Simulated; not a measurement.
Run report: Hf3O7, single-point calculation (part 1 of 2)

- system: Hf3O7 (slab, 10 atoms in the cell)
- method: DFT, PBEsol, plane waves, PAW, spin-polarised

The structure derives from an entry of the Crystallography Open Database. Figures and captions count atoms from 1; the log counts them from 0 in places.

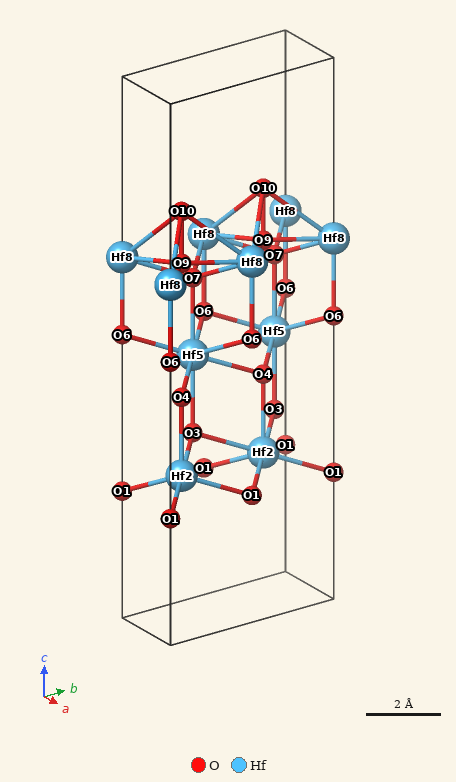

Fig. 1: The structure as given in the input (ball-and-stick view of the 1 × 2 repeat of the cell, with the vacuum cut short, seen slightly off an axis; atoms are numbered from 1 in the order of the input). An atom can appear more than once, as a periodic image.

### Input file
```yaml
crystal:
  lattice:
    - [3.5665804208, 0.0, 0.0]
    - [-1.7832902104, 3.088749249, 0.0]
    - [0.0, 0.0, 26.2802517979]
  atoms:
    - { symbol: O, position: [0.0, 0.0, 0.3234367793] }
    - { symbol: Hf, position: [0.6666666667, 0.3333333333, 0.3511391462] }
    - { symbol: O, position: [0.3333333333, 0.6666666667, 0.3788415133] }
    - { symbol: O, position: [0.6666666667, 0.3333333333, 0.4342462473] }
    - { symbol: Hf, position: [0.3333333333, 0.6666666667, 0.4615256461] }
    - { symbol: O, position: [0.0, 0.0, 0.4894912104] }
    - { symbol: O, position: [0.3333333333, 0.6666666667, 0.5431634261] }
    - { symbol: Hf, position: [0.0, 0.0, 0.5716168985] }
    - { symbol: O, position: [0.6666666667, 0.3333333333, 0.5764670708] }
    - { symbol: O, position: [0.6666666667, 0.3333333333, 0.631519627], spin: 2.0 }
basis:
  ecutwfc: 420
kpoints:
  mp_grid: { grid: [9, 9, 1] }
hamiltonian:
  xc: pbesol
scf:
  occupations: { method: tetrahedron_uncorrected }
output:
  forces: true
  eigenvalues: true
magnetization:
  spin_polarized: true
efield:
  axis: 3
  dipole_correction: true
  ramp_width: 0.04
```

Hardware: 2 threads of Intel Xeon (Granite Rapids), 32 GiB of memory available, shared host.

Launch command:
```bash
dft run input.yaml --threads 2 --pin off --max-ram 5120MiB --backend cpu --events-out ev --progress --plain --runs-dir out
```

### Log
```
band count auto-derived: 75 (N_el = 120.0; filled up to band 60; 74 by the electrons, moments and atoms)
Engine: dft, x86_64-unknown-linux-gnu
Pseudopotentials: kind: paw
Pseudopotential: O, paw, valence charge 6, recommended cutoff 420 eV (normal), O.paw
Pseudopotential: Hf, paw, valence charge 26, recommended cutoff 420 eV (normal), Hf.paw
Functional definition: PBEsol
  exchange = pbesol_x
  correlation = pbesol_c
Crystal: 10 atoms, lattice volume = 289.510 Å³
Basis set: ecut = 420 eV, 5577 PW (Γ), exchange–correlation on 48×48×360 points (8 copies of the dense FFT grid, shifted against one another)
Bands: 75, of which v1, the nominal top of the filled ones, is band 60 counted from 1 (59 counted from 0)
Symmetry: 6 space group operations
k-points: 12 of 81 (time reversal used)
Non-local potential: O, projectors of the file, l = 0: 2, l = 1: 2, l = 2: 1
Non-local potential: Hf, projectors of the file, l = 0: 3, l = 1: 2, l = 2: 2, l = 3: 3
PAW form: soft (Blöchl's): semilocal exchange-correlation on the pseudo side does not see the compensation charge
PAW frozen core: O, regenerated for the run's functional, and the local potential with it (the file was generated under x = pbe(κ = 0.804, μ = 0.2195149727645171), c = pbe(β = 0.06672455060314922))
PAW frozen core: Hf, regenerated for the run's functional, and the local potential with it (the file was generated under x = pbe(κ = 0.804, μ = 0.2195149727645171), c = pbe(β = 0.06672455060314922))
PAW one-centre angular grid: O, 110 points (default); XC on 64 Gauss nodes
PAW one-centre angular grid: Hf, 590 points (default); XC on 64 Gauss nodes
Initial density: superposition of atomic densities (neutral atoms: chi_scale 0, normalization atom)
Starting moments: Σ|m| = 2 μB on 1 of 10 sites
Initial wavefunctions: pseudopotential atomic-orbital guess
Functional: x = pbesol(κ = 0.804, μ = 0.12345679012345678), c = pbesol(β = 0.046)
SCF iter   1: F=—  HF=-50740.181862 eV  |F-HF|=—  |Δ(HF+E_count)|=         —  Δρ=6.80e-2 (↑6.27e-2 ↓6.80e-2)  dr2=3.95e1  dr2_m=2.51e0  M=0.000 μB ∫|m|=0.545 μB  β_m=0.30  ethr=3.10e-3  p=0.000 e·Å  D=2.90e-7 V/Å  ΔV_dip=-0.00 eV  dr2_dipole=7.05e-3  V_vac-E_F(+/−)=8.48/8.48 eV  ⟨swp⟩=6.7  Hψ=6655  notcnv=0  defer=82
efield: sawtooth ramp at fractional position 0.9575 (placed from the atoms, in the widest stretch of the axis that holds none; the zero of the levels goes with the place), width 0.0400; the density the first Hamiltonian is built on has a dipole p = 0.000 e·Å; the dipole correction subtracts the counter field D = 2.90e-7 V/Å, which shifts the + side's vacuum level by -0.00 eV against the − side's; the planar-averaged density in the ramp window peaks in size at 2.1e-6 e/Å³
preconditioner: auto → Resta (q_TF=auto, 2.356 Å⁻¹)  ε∞=2.6  [insulator: Δε(μ)=2.764 eV  Ē_g=18.356 eV  n_scr=72 (ndim 8)  ℏωp=23.3 eV  f_vac=0.605  ε∞_Penn≈2.6  vacuum switching on, ρ_ref=2.4e-2 e/Å³]
spin=Collinear: Resta preconditioning applied to the charge; magnetization (m = ρ↑ − ρ↓) channel mixes plain (no charge-response kernel on spin).
SCF iter   2: F=—  HF=-50730.859739 eV  |F-HF|=—  |Δ(HF+E_count)|=    9.32e0  Δρ=3.42e-2 (↑2.98e-2 ↓3.42e-2)  dr2=5.97e0  dr2_m=1.36e0  M=0.000 μB ∫|m|=0.460 μB  β_m=0.30  ethr=3.10e-3  p=0.007 e·Å  D=4.15e-3 V/Å  ΔV_dip=-0.11 eV  dr2_dipole=3.78e-3  V_vac-E_F(+/−)=7.86/7.97 eV  ⟨swp⟩=3.0  Hψ=4036  notcnv=0  defer=160  κ⁻¹=1.0e0(r=1)
SCF iter   3: F=—  HF=-50729.646375 eV  |F-HF|=—  |Δ(HF+E_count)|=    1.21e0  Δρ=2.16e-2 (↑2.16e-2 ↓2.08e-2)  dr2=8.73e-1  dr2_m=7.40e-1  M=0.000 μB ∫|m|=0.391 μB  β_m=0.30  ethr=3.10e-3  p=-0.023 e·Å  D=-1.46e-2 V/Å  ΔV_dip=0.38 eV  dr2_dipole=2.50e-3  V_vac-E_F(+/−)=7.31/6.92 eV  ⟨swp⟩=2.1  Hψ=2780  notcnv=0  defer=157  κ⁻¹=1.5e-2(r=2)
SCF iter   4: F=—  HF=-50729.610403 eV  |F-HF|=—  |Δ(HF+E_count)|=   3.60e-2  Δρ=1.34e-2 (↑1.34e-2 ↓1.32e-2)  dr2=1.66e-1  dr2_m=4.19e-1  M=0.000 μB ∫|m|=0.318 μB  β_m=0.30  ethr=7.27e-4  p=-0.053 e·Å  D=-3.31e-2 V/Å  ΔV_dip=0.87 eV  dr2_dipole=1.37e-4  V_vac-E_F(+/−)=7.24/6.37 eV  ⟨swp⟩=2.3  Hψ=3129  notcnv=0  defer=158  κ⁻¹=3.1e-3(r=3)
SCF iter   5: F=—  HF=-50729.680487 eV  |F-HF|=—  |Δ(HF+E_count)|=   7.01e-2  Δρ=9.83e-3 (↑9.83e-3 ↓9.48e-3)  dr2=1.71e-2  dr2_m=2.42e-1  M=0.000 μB ∫|m|=0.257 μB  β_m=0.30  ethr=1.38e-4  p=-0.060 e·Å  D=-3.75e-2 V/Å  ΔV_dip=0.98 eV  dr2_dipole=4.18e-5  V_vac-E_F(+/−)=7.09/6.10 eV  ⟨swp⟩=3.0  Hψ=3433  notcnv=0  defer=158  κ⁻¹=8.2e-4(r=4)
SCF iter   6: F=—  HF=-50729.730102 eV  |F-HF|=—  |Δ(HF+E_count)|=   4.96e-2  Δρ=7.49e-3 (↑7.35e-3 ↓7.49e-3)  dr2=6.10e-3  dr2_m=1.44e-1  M=0.000 μB ∫|m|=0.205 μB  β_m=0.30  ethr=1.43e-5  p=-0.058 e·Å  D=-3.64e-2 V/Å  ΔV_dip=0.96 eV  dr2_dipole=5.19e-6  V_vac-E_F(+/−)=7.11/6.15 eV  ⟨swp⟩=3.3  Hψ=3279  notcnv=0  defer=158  κ⁻¹=5.7e-5(r=5)
SCF iter   7: F=—  HF=-50729.759033 eV  |F-HF|=—  |Δ(HF+E_count)|=   2.89e-2  Δρ=5.81e-3 (↑5.81e-3 ↓5.64e-3)  dr2=1.08e-3  dr2_m=8.66e-2  M=0.000 μB ∫|m|=0.165 μB  β_m=0.30  ethr=5.08e-6  p=-0.060 e·Å  D=-3.74e-2 V/Å  ΔV_dip=0.98 eV  dr2_dipole=2.38e-7  V_vac-E_F(+/−)=7.09/6.11 eV  ⟨swp⟩=3.0  Hψ=3298  notcnv=0  defer=158
Mixer restart at iter 7: flushing history
spin-set hold released at iteration 7 (site moments contracting): the magnetisation degrees of freedom join the quasi-Newton model from the next iteration; the mixer history was flushed
SCF iter   8: F=—  HF=-50729.775531 eV  |F-HF|=—  |Δ(HF+E_count)|=   1.65e-2  Δρ=4.46e-3 (↑4.44e-3 ↓4.46e-3)  dr2=3.61e-4  dr2_m=5.24e-2  M=0.000 μB ∫|m|=0.133 μB  β_m=0.30  ethr=9.03e-7  p=-0.060 e·Å  D=-3.73e-2 V/Å  ΔV_dip=0.98 eV  dr2_dipole=2.18e-6  V_vac-E_F(+/−)=7.11/6.13 eV  ⟨swp⟩=3.5  Hψ=3782  notcnv=0  defer=158  κ⁻¹=1.0e0(r=1)
SCF iter   9: F=—  HF=-50729.800928 eV  |F-HF|=—  |Δ(HF+E_count)|=   2.54e-2  Δρ=6.98e-4 (↑6.98e-4 ↓6.10e-4)  dr2=1.47e-4  dr2_m=1.11e-3  M=0.000 μB ∫|m|=0.028 μB  β_m=0.30  ethr=3.01e-7  p=-0.061 e·Å  D=-3.82e-2 V/Å  ΔV_dip=1.00 eV  dr2_dipole=2.22e-6  V_vac-E_F(+/−)=7.15/6.15 eV  ⟨swp⟩=6.6  Hψ=6076  notcnv=0  defer=159  κ⁻¹=6.7e-3(r=2)
SCF iter  10: F=—  HF=-50729.801508 eV  |F-HF|=—  |Δ(HF+E_count)|=   5.80e-4  Δρ=4.13e-4 (↑3.96e-4 ↓4.13e-4)  dr2=2.22e-5  dr2_m=4.27e-4  M=0.000 μB ∫|m|=0.015 μB  β_m=0.30  ethr=1.22e-7  p=-0.061 e·Å  D=-3.80e-2 V/Å  ΔV_dip=1.00 eV  dr2_dipole=9.58e-8  V_vac-E_F(+/−)=7.14/6.14 eV  ⟨swp⟩=3.8  Hψ=4028  notcnv=0  defer=157  κ⁻¹=3.9e-3(r=3)
SCF iter  11: F=—  HF=-50729.801963 eV  |F-HF|=—  |Δ(HF+E_count)|=   4.55e-4  Δρ=2.06e-4 (↑2.02e-4 ↓2.06e-4)  dr2=5.15e-6  dr2_m=1.08e-4  M=0.000 μB ∫|m|=0.007 μB  β_m=0.30  ethr=1.85e-8  p=-0.061 e·Å  D=-3.81e-2 V/Å  ΔV_dip=1.00 eV  dr2_dipole=5.65e-10  V_vac-E_F(+/−)=7.14/6.14 eV  ⟨swp⟩=4.6  Hψ=4814  notcnv=0  defer=157  κ⁻¹=8.7e-4(r=4)
SCF iter  12: F=—  HF=-50729.802081 eV  |F-HF|=—  |Δ(HF+E_count)|=   1.18e-4  Δρ=2.15e-5 (↑1.89e-5 ↓2.15e-5)  dr2=5.68e-7  dr2_m=9.49e-7  M=0.000 μB ∫|m|=0.001 μB  β_m=0.30  ethr=4.29e-9  p=-0.061 e·Å  D=-3.81e-2 V/Å  ΔV_dip=1.00 eV  dr2_dipole=1.51e-8  V_vac-E_F(+/−)=7.14/6.14 eV  ⟨swp⟩=5.1  Hψ=5176  notcnv=0  defer=157  κ⁻¹=6.0e-6(r=5)
SCF iter  13: F=—  HF=-50729.802082 eV  |F-HF|=—  |Δ(HF+E_count)|=   6.31e-7  Δρ=1.38e-5 (↑1.23e-5 ↓1.38e-5)  dr2=1.79e-7  dr2_m=3.75e-7  M=0.000 μB ∫|m|=0.000 μB  β_m=0.30  ethr=4.73e-10  p=-0.061 e·Å  D=-3.81e-2 V/Å  ΔV_dip=1.00 eV  dr2_dipole=6.23e-11  V_vac-E_F(+/−)=7.14/6.14 eV  ⟨swp⟩=3.0  Hψ=3439  notcnv=0  defer=157  κ⁻¹=1.7e-6(r=6)
iter 14 did not close the SCF: its close was put off for a magnetic moment that had not settled (scf_convergence_deferred on its scf_iter line)
SCF iter  14: F=-50729.802082 eV  HF=-50729.802082 eV  |F-HF|=5.02e-9  |Δ(HF+E_count)|=   4.21e-7  Δρ=3.91e-6 (↑3.91e-6 ↓2.74e-6)  dr2=2.10e-8  dr2_m=2.13e-8  M=0.000 μB ∫|m|=0.000 μB  β_m=0.30  ethr=8.33e-11  p=-0.061 e·Å  D=-3.81e-2 V/Å  ΔV_dip=1.00 eV  dr2_dipole=2.64e-12  V_vac-E_F(+/−)=7.14/6.14 eV  ⟨swp⟩=11.7  Hψ=9434  notcnv=0  κ⁻¹=3.0e-7(r=7)
iter 15 did not close the SCF: its close was put off for a magnetic moment that had not settled (scf_convergence_deferred on its scf_iter line)
SCF iter  15: F=-50729.802082 eV  HF=-50729.802082 eV  |F-HF|=4.21e-9  |Δ(HF+E_count)|=   4.87e-9  Δρ=1.51e-6 (↑1.51e-6 ↓1.46e-6)  dr2=1.62e-9  dr2_m=5.13e-9  M=0.000 μB ∫|m|=0.000 μB  β_m=0.30  ethr=1.75e-11  p=-0.061 e·Å  D=-3.81e-2 V/Å  ΔV_dip=1.00 eV  dr2_dipole=1.48e-11  V_vac-E_F(+/−)=7.14/6.14 eV  ⟨swp⟩=2.4  Hψ=6537  notcnv=0  κ⁻¹=2.4e-8(r=8)
iter 16 did not close the SCF: its close was put off for a magnetic moment that had not settled (scf_convergence_deferred on its scf_iter line)
SCF iter  16: F=-50729.802082 eV  HF=-50729.802082 eV  |F-HF|=1.16e-9  |Δ(HF+E_count)|=   5.29e-9  Δρ=6.43e-7 (↑5.51e-7 ↓6.43e-7)  dr2=5.54e-10  dr2_m=7.43e-10  M=0.000 μB ∫|m|=0.000 μB  β_m=0.30  ethr=1.35e-12  p=-0.061 e·Å  D=-3.81e-2 V/Å  ΔV_dip=1.00 eV  dr2_dipole=2.33e-11  V_vac-E_F(+/−)=7.14/6.14 eV  ⟨swp⟩=1.2  Hψ=5727  notcnv=0  κ⁻¹=6.8e-9(r=8)
SCF iter  17: F=-50729.802082 eV  HF=-50729.802082 eV  |F-HF|=1.67e-10  |Δ(HF+E_count)|=   1.59e-9  Δρ=2.41e-7 (↑2.41e-7 ↓2.15e-7)  dr2=2.15e-10  dr2_m=4.42e-11  M=0.000 μB ∫|m|=0.000 μB  ethr=1.00e-12  p=-0.061 e·Å  D=-3.81e-2 V/Å  ΔV_dip=1.00 eV  dr2_dipole=6.68e-13  V_vac-E_F(+/−)=7.14/6.14 eV  ⟨swp⟩=1.0  Hψ=5423  notcnv=0
SCF 1 converged in 17 iterations: F = -50729.802082 eV  dr2 = 2.15e-10
  greatest PAW one-centre occupation: 0.999 electrons in one spin orbital (limit 2), on the Hf atom at site 4 (counted from 0), in its partial waves of l = 3
```

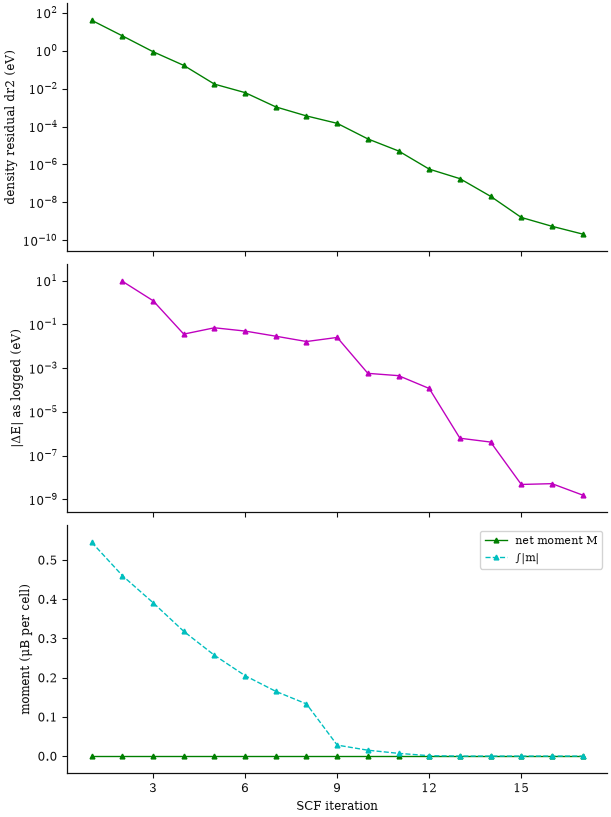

Fig. 2: Convergence of the self-consistent field: density residual dr2, size of the energy change and magnetic moment against the SCF iteration. The residual falls at every step. The net moment stays at 0.0 μB per cell, and ∫|m| falls to zero.

Run time: the run behind this (10 atoms in its input) took 25 s of wall time on 2 threads of Intel Xeon 6975P-C (Granite Rapids). The machine was shared, and the program was a development build.
